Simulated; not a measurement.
# Structure of KBiF₆

KBiF₆ (space group Ia3̄, No. 206), with a = 10.323 Å. The picture shows the structure after relaxing cell and atoms with r²SCAN.

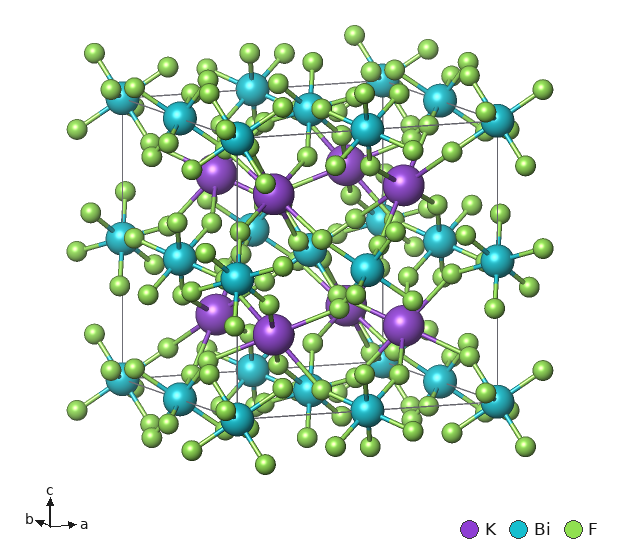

Thin lines mark the conventional cell. Atoms beyond the cell are drawn where they complete the neighbours of those inside.

**How many F atoms surround each K, and how far away?** Six F, 2.66 Å away.

**How many F atoms surround each Bi, and how are they arranged?** Six F, at the corners of an octahedron, 2.00 Å away.

**And seen from F: to which atoms is it bound?** To one Bi and one K.

Whether KBiF₆ takes this structure at room conditions isn't tested here.

The run (cell relaxation, r2SCAN, KBiF6, 32 atoms, k-mesh 4×4×4, cutoff 500 eV) took 27 s on 4 threads of AMD EPYC 9R45 (Zen 5), shared host.
